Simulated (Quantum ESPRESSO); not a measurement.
# Counting the atoms in a cell of Au

Gold (Au) (space group Fm3̄m, No. 225), a = 4.123 Å. This is the relaxed structure, by vdW-DF2 in Quantum ESPRESSO.

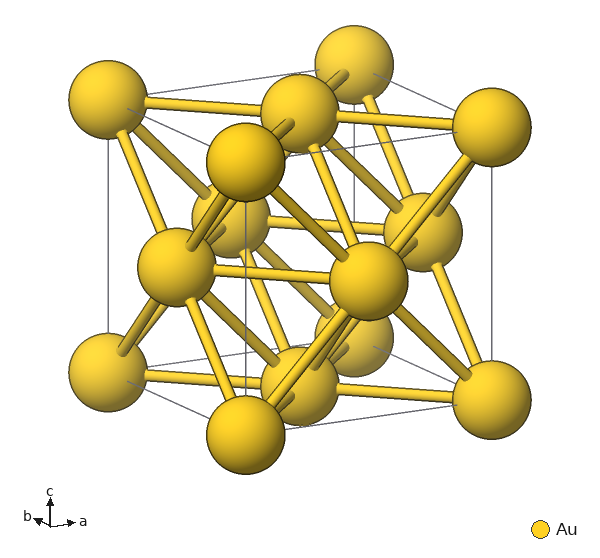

The picture shows more atoms than one cell owns: a corner is shared by eight cells, an edge by four and a face by two. That gives:

| element | place | drawn | share of each | atoms |
| --- | --- | --- | --- | --- |
| Au | at a corner | 8 | 1/8 | 1 |
| Au | on a face | 6 | 1/2 | 3 |

So the cell holds 4 Au.

Its volume is 70.07 Å³ and the atoms in it weigh 787.87 u, so the density is 787.87 × 1.6605 / 70.07 = 18.67 g/cm³.

Measured cost: 34 s on 4 MPI ranks of Arm Neoverse V1, shared host (Quantum ESPRESSO's pw.x, cell relaxation, rev-vdW-DF2, Au, 1 atom, k-mesh 14×14×14, cutoff 612.3 eV).

[This study's Quantum ESPRESSO runs used version 7.5.]
